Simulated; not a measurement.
# C6H14O: one molecule under many settings

Aim: run C6H14O under a spread of inputs, and see what each costs and gives.

The runs use an electronic-structure code, Gaussian basis; the settings change from run to run.

1 further run of the same task is left out (it didn't finish). Runs told in other sessions of the task aren't counted.

**1. The molecule**

The geometry comes from an earlier relaxation with PBE0-D4 in a triple-zeta def2 set; it is a stationary point, not always the lowest conformer.

SMILES `CCCCC(C)O`, 21 atoms, charge 0, spin multiplicity 1.

Atoms are counted from 1 here; the program's logs count them from 0.

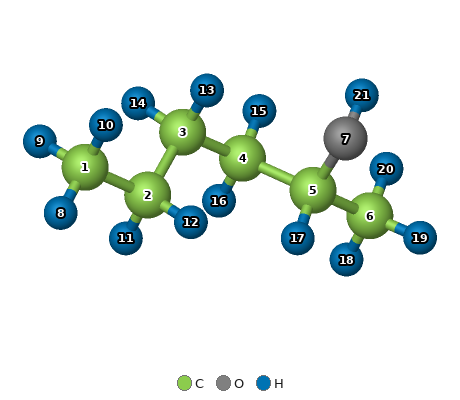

The geometry (carbon green, oxygen grey, hydrogen blue); atoms are numbered from 1 in the order of the file.

**2. SPW92/cc-pVTZ**

Set apart from the defaults: charge +1, multiplicity 2, atoms shaken by 0.08 Å.

in.yaml

```yaml
crystal:
  periodic: [false, false, false]
  atoms:
    - {symbol: C, position_ang: [0.717480, -2.845581, -0.325485]}
    - {symbol: C, position_ang: [0.244384, -1.570129, -0.634570]}
    - {symbol: C, position_ang: [-0.006290, -0.754849, 0.820392]}
    - {symbol: C, position_ang: [-0.768519, 0.415851, 0.700405]}
    - {symbol: C, position_ang: [0.142802, 1.538524, -0.193699]}
    - {symbol: C, position_ang: [-0.662325, 2.826243, -0.074849]}
    - {symbol: O, position_ang: [1.206641, 1.608965, 0.408673]}
    - {symbol: H, position_ang: [0.949324, -3.438448, -1.430035]}
    - {symbol: H, position_ang: [0.301445, -3.644417, 0.312127]}
    - {symbol: H, position_ang: [1.813903, -2.993882, 0.032280]}
    - {symbol: H, position_ang: [-0.844613, -1.730581, -1.224242]}
    - {symbol: H, position_ang: [0.909072, -0.981764, -1.257860]}
    - {symbol: H, position_ang: [0.798741, -0.748260, 1.142931]}
    - {symbol: H, position_ang: [-0.645398, -1.521475, 1.304845]}
    - {symbol: H, position_ang: [-1.114791, 0.792879, 1.736142]}
    - {symbol: H, position_ang: [-1.663255, 0.130581, 0.042190]}
    - {symbol: H, position_ang: [0.209943, 1.250887, -1.178346]}
    - {symbol: H, position_ang: [-1.712053, 2.614616, -0.739450]}
    - {symbol: H, position_ang: [-0.173053, 3.584730, -0.796138]}
    - {symbol: H, position_ang: [-1.074853, 3.269512, 0.571853]}
    - {symbol: H, position_ang: [1.356037, 2.048634, 1.267418]}
basis:
  gaussian: {orbitals: cc-pVTZ}
total_charge: 1
magnetization: {spin_polarized: true, initial_magnetization: 1}
hamiltonian: {xc: {name: SPW92}}
output: {forces: true}
```

Launch:

```bash
$ dft run in.yaml --threads 2 --pin off --events-out ev --progress --plain --max-ram 22528MiB --backend cuda --devices 0, --max-vram 18GiB
```

Standard output, shortened:

```text
Functional definition: SPW92
  name "SPW92"
  cite "Dirac, Proc. Camb. Phil. Soc. 26, 376 (1930) doi:10.1017/S0305004100016108"
  cite "Slater, Phys. Rev. 81, 385 (1951) doi:10.1103/PhysRev.81.385"
  cite "Perdew & Wang, Phys. Rev. B 45, 13244 (1992) doi:10.1103/PhysRevB.45.13244"
[...]
1991 factors; their error is unknown
[...]
mean field -8410.22603946 eV, -309.0701062940 hartree, gradient 2.4e-5 eV, S^2 0.750646; 3 other end points of the search recorded, 0 dependent functions left out
[...]
reference -8410.22608444 eV, -309.0701079473 hartree; 29, 28 occupied and 377, 378 virtual orbitals, 1991 factors
Total energy: -8410.22608444 eV, -309.0701079473 hartree
Atom 0 at     0.717480    -2.845581    -0.325485 Å, force     4.538543    -5.355944    -2.200904 eV/Å
Atom 1 at     0.244384    -1.570129    -0.634570 Å, force    -4.272061     1.769206     0.548483 eV/Å
Atom 2 at    -0.006290    -0.754849     0.820392 Å, force   -12.430363    -3.456367    -7.486205 eV/Å
Atom 3 at    -0.768519     0.415851     0.700405 Å, force    -2.573879     0.755414    -0.423670 eV/Å
Atom 4 at     0.142802     1.538524    -0.193699 Å, force    -7.227042     2.765015     2.658036 eV/Å
Atom 5 at    -0.662325     2.826243    -0.074849 Å, force     2.269216    -5.814158   -14.403098 eV/Å
Atom 6 at     1.206641     1.608965     0.408673 Å, force     7.961715    -0.755987     2.345413 eV/Å
Atom 7 at     0.949324    -3.438448    -1.430035 Å, force    -0.679067     1.174231     2.387448 eV/Å
Atom 8 at     0.301445    -3.644417     0.312127 Å, force    -1.185561     0.661684    -0.120071 eV/Å
Atom 9 at     1.813903    -2.993882     0.032280 Å, force    -0.947696     0.983833    -0.409866 eV/Å
Atom 10 at    -0.844613    -1.730581    -1.224242 Å, force     2.249790     0.914230     1.518844 eV/Å
Atom 11 at     0.909072    -0.981764    -1.257860 Å, force     0.360026     0.272385    -0.282316 eV/Å
Atom 12 at     0.798741    -0.748260     1.142931 Å, force    13.765311     0.574078     6.169882 eV/Å
Atom 13 at    -0.645398    -1.521475     1.304845 Å, force     0.054035    -0.009967     0.056720 eV/Å
Atom 14 at    -1.114791     0.792879     1.736142 Å, force     0.668382     0.415834    -1.507731 eV/Å
Atom 15 at    -1.663255     0.130581     0.042190 Å, force     0.589896     0.863008     0.751089 eV/Å
Atom 16 at     0.209943     1.250887    -1.178346 Å, force     0.250841    -1.362560    -2.640384 eV/Å
Atom 17 at    -1.712053     2.614616    -0.739450 Å, force     2.439246     0.278862     1.279565 eV/Å
Atom 18 at    -0.173053     3.584730    -0.796138 Å, force    -0.210589    -0.786040     0.994056 eV/Å
Atom 19 at    -1.074853     3.269512     0.571853 Å, force    -4.935742     5.796318    10.770132 eV/Å
Atom 20 at     1.356037     2.048634     1.267418 Å, force    -0.685001     0.316925    -0.005424 eV/Å
Dipole moment:    -0.058393     0.245664     0.196271 e Å
```

It took 7.5 s on 1 × H100 (card shared with other runs) with 2 threads of AMD EPYC 7R13, shared host.

Largest force 15.697 eV/Å, ⟨S²⟩ 0.751.

**3. B3LYP5/cc-pVDZ**

Set apart from the defaults: coordinates scaled by 1.05.

in.yaml

```yaml
crystal:
  periodic: [false, false, false]
  atoms:
    - {symbol: C, position_ang: [0.862820, -3.116473, -0.472800]}
    - {symbol: C, position_ang: [0.186979, -1.683677, -0.656231]}
    - {symbol: C, position_ang: [-0.034687, -0.929269, 0.733663]}
    - {symbol: C, position_ang: [-0.787508, 0.474096, 0.607127]}
    - {symbol: C, position_ang: [0.028851, 1.600411, -0.181280]}
    - {symbol: C, position_ang: [-0.787977, 2.963472, -0.280117]}
    - {symbol: O, position_ang: [1.373841, 1.822622, 0.420637]}
    - {symbol: H, position_ang: [1.016903, -3.643780, -1.479751]}
    - {symbol: H, position_ang: [0.213778, -3.799574, 0.183998]}
    - {symbol: H, position_ang: [1.889309, -3.024661, 0.033621]}
    - {symbol: H, position_ang: [-0.825989, -1.798785, -1.192269]}
    - {symbol: H, position_ang: [0.844664, -1.041555, -1.346321]}
    - {symbol: H, position_ang: [0.984145, -0.764919, 1.240445]}
    - {symbol: H, position_ang: [-0.640069, -1.612533, 1.434565]}
    - {symbol: H, position_ang: [-1.026160, 0.879413, 1.660420]}
    - {symbol: H, position_ang: [-1.803708, 0.326149, 0.086127]}
    - {symbol: H, position_ang: [0.255560, 1.229179, -1.244893]}
    - {symbol: H, position_ang: [-1.781290, 2.811979, -0.834269]}
    - {symbol: H, position_ang: [-0.177397, 3.757621, -0.836581]}
    - {symbol: H, position_ang: [-1.032116, 3.365626, 0.769637]}
    - {symbol: H, position_ang: [1.240059, 2.184646, 1.354260]}
basis:
  gaussian: {orbitals: cc-pVDZ}
hamiltonian: {xc: {name: B3LYP5}}
output: {forces: true}
```

Launch:

```bash
$ dft run in.yaml --threads 2 --pin off --events-out ev --progress --plain --max-ram 22528MiB --backend cpu
```

Standard output, shortened:

```text
Functional definition: B3LYP5
  name "B3LYP5"
  cite "Stephens, Devlin, Chabalowski & Frisch, J. Phys. Chem. 98, 11623 (1994) doi:10.1021/j100096a001"
  cite "Becke, Phys. Rev. A 38, 3098 (1988) doi:10.1103/PhysRevA.38.3098"
  cite "Lee, Yang & Parr, Phys. Rev. B 37, 785 (1988) doi:10.1103/PhysRevB.37.785"
  cite "Vosko, Wilk & Nusair, Can. J. Phys. 58, 1200 (1980) doi:10.1139/p80-159"
[...]
1525 factors; integrals over basis functions are off by at most 1.3e-3 eV
[...]
mean field -8491.76336296 eV, -312.0665476647 hartree, gradient 3.5e-5 eV, S^2 0.000000; 0 other end points of the search recorded, 0 dependent functions left out
[...]
reference -8491.76364875 eV, -312.0665581673 hartree; 29, 29 occupied and 139, 139 virtual orbitals, 1525 factors
Total energy: -8491.76364875 eV, -312.0665581673 hartree
[...]
Atom 11 at     0.844664    -1.041555    -1.346321 Å, force    -0.728969    -0.757251     0.831016 eV/Å
Atom 12 at     0.984145    -0.764919     1.240445 Å, force    -1.184982    -0.122027    -0.643977 eV/Å
Atom 13 at    -0.640069    -1.612533     1.434565 Å, force     0.653915     0.810531    -0.838491 eV/Å
Atom 14 at    -1.026160     0.879413     1.660420 Å, force     0.312762    -0.497766    -1.203954 eV/Å
Atom 15 at    -1.803708     0.326149     0.086127 Å, force     1.187162     0.161820     0.567816 eV/Å
Atom 16 at     0.255560     1.229179    -1.244893 Å, force    -0.175495     0.467867     1.319150 eV/Å
Atom 17 at    -1.781290     2.811979    -0.834269 Å, force     1.150223     0.140185     0.631792 eV/Å
Atom 18 at    -0.177397     3.757621    -0.836581 Å, force    -0.678267    -0.954012     0.660806 eV/Å
Atom 19 at    -1.032116     3.365626     0.769637 Å, force     0.293216    -0.475821    -1.202005 eV/Å
Atom 20 at     1.240059     2.184646     1.354260 Å, force    -0.011149    -0.631026    -1.601851 eV/Å
Dipole moment:    -0.255476     0.063864     0.130510 e Å
```

It took 6 s on 2 threads of AMD EPYC 7R13, shared host.

Largest force 1.781 eV/Å, dipole 1.41 D.

**4. BLYP/def2-TZVP**

Options: multiplicity 3, D3(BJ) dispersion, high accuracy, the search for lower states set to off.

in.yaml

```yaml
crystal:
  periodic: [false, false, false]
  atoms:
    - {symbol: C, position_ang: [0.821733, -2.968069, -0.450286]}
    - {symbol: C, position_ang: [0.178075, -1.603501, -0.624982]}
    - {symbol: C, position_ang: [-0.033035, -0.885018, 0.698726]}
    - {symbol: C, position_ang: [-0.750008, 0.451520, 0.578216]}
    - {symbol: C, position_ang: [0.027477, 1.524201, -0.172648]}
    - {symbol: C, position_ang: [-0.750454, 2.822355, -0.266778]}
    - {symbol: O, position_ang: [1.308420, 1.735831, 0.400607]}
    - {symbol: H, position_ang: [0.968479, -3.470267, -1.409287]}
    - {symbol: H, position_ang: [0.203598, -3.618642, 0.175236]}
    - {symbol: H, position_ang: [1.799342, -2.880630, 0.032020]}
    - {symbol: H, position_ang: [-0.786656, -1.713128, -1.135494]}
    - {symbol: H, position_ang: [0.804442, -0.991957, -1.282210]}
    - {symbol: H, position_ang: [0.937281, -0.728495, 1.181377]}
    - {symbol: H, position_ang: [-0.609589, -1.535746, 1.366252]}
    - {symbol: H, position_ang: [-0.977296, 0.837536, 1.581352]}
    - {symbol: H, position_ang: [-1.717817, 0.310618, 0.082026]}
    - {symbol: H, position_ang: [0.243390, 1.170647, -1.185612]}
    - {symbol: H, position_ang: [-1.696467, 2.678075, -0.794541]}
    - {symbol: H, position_ang: [-0.168949, 3.578687, -0.796743]}
    - {symbol: H, position_ang: [-0.982968, 3.205358, 0.732988]}
    - {symbol: H, position_ang: [1.181009, 2.080615, 1.289771]}
basis:
  gaussian: {orbitals: def2-TZVP}
magnetization: {spin_polarized: true, initial_magnetization: 2}
hamiltonian: {xc: {name: BLYP}, dispersion: d3bj}
accuracy: high
scf: {lower_state_search: off}
```

Launch:

```bash
$ dft run in.yaml --threads 2 --pin off --events-out ev --progress --plain --max-ram 22528MiB --backend cuda --devices 0, --max-vram 18GiB
```

Standard output, shortened:

```text
Functional definition: BLYP
  name "BLYP"
  cite "Becke, Phys. Rev. A 38, 3098 (1988) doi:10.1103/PhysRevA.38.3098"
  cite "Lee, Yang & Parr, Phys. Rev. B 37, 785 (1988) doi:10.1103/PhysRevB.37.785"
[...]
5820 factors; integrals over basis functions are off by at most 4.2e-8 eV
[...]
mean field -8490.05656201 eV, -312.0038238870 hartree, gradient 5.1e-8 eV, S^2 2.002232; 0 other end points of the search recorded, 0 dependent functions left out
reference -8490.05663874 eV, -312.0038267065 hartree; 30, 28 occupied and 271, 273 virtual orbitals, 5820 factors
Total energy: -8490.98077322 eV, -312.0377880224 hartree
Checks for a lower state left out: stability, starts, cluster_reference, orbital_swaps, neighbouring_geometries, increment
```

Wall time 10 s (1 × H100 (card shared with other runs) with 2 threads of AMD EPYC 7R13, shared host); peak host memory 1.4 GiB.

⟨S²⟩ 2.002.

**5. SVWN5/cc-pVTZ**

This run has high accuracy.

in.yaml: that of step 4 with these lines changed.

```diff
@@ -25,6 +25,5 @@
 basis:
-  gaussian: {orbitals: def2-TZVP}
-magnetization: {spin_polarized: true, initial_magnetization: 2}
-hamiltonian: {xc: {name: BLYP}, dispersion: d3bj}
+  gaussian: {orbitals: cc-pVTZ}
+hamiltonian: {xc: {name: SVWN5}}
 accuracy: high
-scf: {lower_state_search: off}
+output: {forces: true}
```

Launched as before.

Standard output, shortened:

```text
Functional definition: SVWN5
  name "SVWN5"
  cite "Dirac, Proc. Camb. Phil. Soc. 26, 376 (1930) doi:10.1017/S0305004100016108"
  cite "Slater, Phys. Rev. 81, 385 (1951) doi:10.1103/PhysRev.81.385"
  cite "Vosko, Wilk & Nusair, Can. J. Phys. 58, 1200 (1980) doi:10.1139/p80-159"
[...]
7548 factors; integrals over basis functions are off by at most 1.7e-8 eV
[...]
mean field -8425.41600023 eV, -309.6283270563 hartree, gradient 4.1e-8 eV, S^2 0.000000; 0 other end points of the search recorded, 0 dependent functions left out
[...]
reference -8425.41600501 eV, -309.6283272319 hartree; 29, 29 occupied and 377, 377 virtual orbitals, 7548 factors
Total energy: -8425.41600501 eV, -309.6283272319 hartree
Atom 0 at     0.821733    -2.968069    -0.450286 Å, force    -0.227000     0.482936    -0.068960 eV/Å
[...]
Atom 11 at     0.804442    -0.991957    -1.282210 Å, force     0.167431     0.210234    -0.172621 eV/Å
Atom 12 at     0.937281    -0.728495     1.181377 Å, force     0.302705     0.082855     0.115747 eV/Å
Atom 13 at    -0.609589    -1.535746     1.366252 Å, force    -0.137318    -0.190343     0.168253 eV/Å
Atom 14 at    -0.977296     0.837536     1.581352 Å, force    -0.053821     0.143023     0.261975 eV/Å
Atom 15 at    -1.717817     0.310618     0.082026 Å, force    -0.268514    -0.040096    -0.151188 eV/Å
Atom 16 at     0.243390     1.170647    -1.185612 Å, force     0.076882    -0.156732    -0.324427 eV/Å
Atom 17 at    -1.696467     2.678075    -0.794541 Å, force    -0.254797    -0.042156    -0.131782 eV/Å
Atom 18 at    -0.168949     3.578687    -0.796743 Å, force     0.165148     0.182879    -0.130286 eV/Å
Atom 19 at    -0.982968     3.205358     0.732988 Å, force    -0.048892     0.067446     0.278854 eV/Å
Atom 20 at     1.181009     2.080615     1.289771 Å, force    -0.117948     0.221655     0.589996 eV/Å
Dipole moment:    -0.260384     0.061043     0.124577 e Å
```

It took 14 s on 1 × H100 (card shared with other runs) with 2 threads of AMD EPYC 7R13, shared host; peak host memory 1.8 GiB.

Largest force 0.728 eV/Å, dipole 1.42 D.

**6. r2SCAN/cc-pVTZ-DK**

This run has atoms shaken by 0.03 Å, finite nuclei, D4 dispersion, high accuracy, the search for lower states set to light.

in.yaml

```yaml
crystal:
  periodic: [false, false, false]
  atoms:
    - {symbol: C, position_ang: [0.895494, -3.001949, -0.509233]}
    - {symbol: C, position_ang: [0.269546, -1.525472, -0.651674]}
    - {symbol: C, position_ang: [-0.008616, -0.901918, 0.701960]}
    - {symbol: C, position_ang: [-0.767609, 0.455782, 0.558356]}
    - {symbol: C, position_ang: [-0.027605, 1.563123, -0.148794]}
    - {symbol: C, position_ang: [-0.738530, 2.841555, -0.280021]}
    - {symbol: O, position_ang: [1.325390, 1.750890, 0.447186]}
    - {symbol: H, position_ang: [0.972164, -3.429430, -1.432447]}
    - {symbol: H, position_ang: [0.234794, -3.637356, 0.116652]}
    - {symbol: H, position_ang: [1.823824, -2.873287, 0.038919]}
    - {symbol: H, position_ang: [-0.780061, -1.702617, -1.161209]}
    - {symbol: H, position_ang: [0.788740, -0.989063, -1.282973]}
    - {symbol: H, position_ang: [0.942973, -0.725615, 1.136276]}
    - {symbol: H, position_ang: [-0.591099, -1.522945, 1.353079]}
    - {symbol: H, position_ang: [-1.000858, 0.887088, 1.542250]}
    - {symbol: H, position_ang: [-1.695221, 0.285222, 0.075516]}
    - {symbol: H, position_ang: [0.251778, 1.157558, -1.222725]}
    - {symbol: H, position_ang: [-1.662307, 2.746359, -0.819375]}
    - {symbol: H, position_ang: [-0.129883, 3.575222, -0.800282]}
    - {symbol: H, position_ang: [-0.963950, 3.177547, 0.698372]}
    - {symbol: H, position_ang: [1.207991, 2.141275, 1.309682]}
basis:
  gaussian: {orbitals: cc-pVTZ-DK, nuclear_model: gaussian}
hamiltonian: {xc: {name: r2SCAN}, dispersion: d4}
accuracy: high
scf: {lower_state_search: light}
output: {forces: true}
```

Same command.

Standard output, shortened:

```text
Functional definition: r2SCAN
  name "r2SCAN"
  cite "Furness, Kaplan, Ning, Perdew & Sun, J. Phys. Chem. Lett. 11, 8208 (2020) doi:10.1021/acs.jpclett.0c02405"
  cite "Furness, Kaplan, Ning, Perdew & Sun, J. Phys. Chem. Lett. 11, 9248 (2020) doi:10.1021/acs.jpclett.0c03077"
  parent r2scan
[...]
7524 factors; integrals over basis functions are off by at most 2.1e-8 eV
[...]
mean field -8498.83690054 eV, -312.3264953763 hartree, gradient 5.8e-8 eV, S^2 0.000000; 0 other end points of the search recorded, 0 dependent functions left out
[...]
reference -8498.83690175 eV, -312.3264954206 hartree; 29, 29 occupied and 377, 377 virtual orbitals, 7524 factors
Total energy: -8498.95260206 eV, -312.3307473287 hartree
Relativity: scalar
Atom 0 at     0.895494    -3.001949    -0.509233 Å, force    -1.450319     2.716727     2.867244 eV/Å
[...]
Atom 11 at     0.788740    -0.989063    -1.282973 Å, force     2.941571     2.958513    -2.961726 eV/Å
Atom 12 at     0.942973    -0.725615     1.136276 Å, force     0.892789     0.310316     0.865635 eV/Å
Atom 13 at    -0.591099    -1.522945     1.353079 Å, force    -0.255845    -0.642904     0.204550 eV/Å
Atom 14 at    -1.000858     0.887088     1.542250 Å, force    -0.125813    -0.366100     0.222090 eV/Å
Atom 15 at    -1.695221     0.285222     0.075516 Å, force    -1.104582    -0.180646    -0.610175 eV/Å
Atom 16 at     0.251778     1.157558    -1.222725 Å, force    -0.427987     0.841843     1.830209 eV/Å
Atom 17 at    -1.662307     2.746359    -0.819375 Å, force    -0.561779    -0.184489    -0.288615 eV/Å
Atom 18 at    -0.129883     3.575222    -0.800282 Å, force     0.122792     0.114963     0.060165 eV/Å
Atom 19 at    -0.963950     3.177547     0.698372 Å, force    -0.371925     0.773993     1.118896 eV/Å
Atom 20 at     1.207991     2.141275     1.309682 Å, force    -0.206025     0.216684     0.518359 eV/Å
Dipole moment:    -0.296839     0.091972     0.115247 e Å
```

Run time: 19 s. Hardware: 1 × H100 (card shared with other runs) with 2 threads of AMD EPYC 7R13, shared host; peak host memory 1.9 GiB.

Largest force 7.991 eV/Å, dipole 1.59 D.

**7. B2GP-PLYP/def2-TZVPP**

This run has atoms shaken by 0.03 Å, density fitting with def2-universal-jkfit.

in.yaml

```yaml
crystal:
  periodic: [false, false, false]
  atoms:
    - {symbol: C, position_ang: [0.778570, -2.991209, -0.442581]}
    - {symbol: C, position_ang: [0.219302, -1.606636, -0.680271]}
    - {symbol: C, position_ang: [-0.022615, -0.876440, 0.717334]}
    - {symbol: C, position_ang: [-0.765047, 0.473593, 0.534192]}
    - {symbol: C, position_ang: [0.030438, 1.523878, -0.203341]}
    - {symbol: C, position_ang: [-0.744189, 2.846865, -0.243080]}
    - {symbol: O, position_ang: [1.346804, 1.707482, 0.382538]}
    - {symbol: H, position_ang: [0.975224, -3.409403, -1.364957]}
    - {symbol: H, position_ang: [0.216554, -3.638225, 0.202496]}
    - {symbol: H, position_ang: [1.765250, -2.854533, 0.049107]}
    - {symbol: H, position_ang: [-0.772828, -1.671728, -1.127881]}
    - {symbol: H, position_ang: [0.819999, -1.032025, -1.278387]}
    - {symbol: H, position_ang: [0.949283, -0.752631, 1.171670]}
    - {symbol: H, position_ang: [-0.552516, -1.536955, 1.356913]}
    - {symbol: H, position_ang: [-0.933982, 0.845010, 1.583438]}
    - {symbol: H, position_ang: [-1.737031, 0.368705, 0.034464]}
    - {symbol: H, position_ang: [0.242751, 1.179139, -1.183235]}
    - {symbol: H, position_ang: [-1.678830, 2.641429, -0.789157]}
    - {symbol: H, position_ang: [-0.163531, 3.581681, -0.835205]}
    - {symbol: H, position_ang: [-1.003682, 3.177037, 0.700801]}
    - {symbol: H, position_ang: [1.203475, 2.103657, 1.291256]}
basis:
  gaussian: {orbitals: def2-TZVPP, fitting: {mean_field: def2-universal-jkfit}}
hamiltonian: {xc: {name: B2GP-PLYP}}
output: {forces: true}
```

Same command.

Standard output, shortened:

```text
Functional definition: B2GP-PLYP
  name "B2GP-PLYP"
  cite "Karton, Tarnopolsky, Lamère, Schatz & Martin, J. Phys. Chem. A 112, 12868 (2008) doi:10.1021/jp801805p"
  cite "Becke, Phys. Rev. A 38, 3098 (1988) doi:10.1103/PhysRevA.38.3098"
  cite "Lee, Yang & Parr, Phys. Rev. B 37, 785 (1988) doi:10.1103/PhysRevB.37.785"
[...]
779 factors; integrals over basis functions are off by at most 9.2e-1 eV
[...]
mean field -8476.94277567 eV, -311.5219011276 hartree, gradient 7.1e-6 eV, S^2 0.000000; 0 other end points of the search recorded, 0 dependent functions left out
7 core orbitals not correlated: weight in the atoms' cores, before any rotation towards them, 1.000 or more for the frozen orbitals, at most 0.000 for the correlated occupied ones
reference -8476.94294367 eV, -311.5219073015 hartree; 22, 22 occupied and 384, 384 virtual orbitals, 779 factors
[...]
Atom 11 at     0.819999    -1.032025    -1.278387 Å, force     1.573010     1.253040    -1.452326 eV/Å
Atom 12 at     0.949283    -0.752631     1.171670 Å, force     0.195507     0.442468     0.154257 eV/Å
Atom 13 at    -0.552516    -1.536955     1.356913 Å, force    -0.764299    -0.528799     0.463345 eV/Å
Atom 14 at    -0.933982     0.845010     1.583438 Å, force    -0.208300    -0.060630    -0.967888 eV/Å
Atom 15 at    -1.737031     0.368705     0.034464 Å, force     0.233206    -0.228027     0.269878 eV/Å
Atom 16 at     0.242751     1.179139    -1.183235 Å, force     0.157571    -0.137171    -0.974280 eV/Å
Atom 17 at    -1.678830     2.641429    -0.789157 Å, force     0.254078     0.289450     0.166003 eV/Å
Atom 18 at    -0.163531     3.581681    -0.835205 Å, force    -0.443834    -0.236968     0.641729 eV/Å
Atom 19 at    -1.003682     3.177037     0.700801 Å, force    -0.259987     0.825464     1.943371 eV/Å
Atom 20 at     1.203475     2.103657     1.291256 Å, force     0.302601    -0.773461    -1.710674 eV/Å
Dipole moment:    -0.297682     0.060371     0.113731 e Å
```

Run time: 4.9 s. Hardware: 1 × H100 (card shared with other runs) with 2 threads of AMD EPYC 7R13, shared host; peak host memory 1.5 GiB.

Largest force 4.558 eV/Å, dipole 1.56 D.

(Continued in part 2 of 2.)
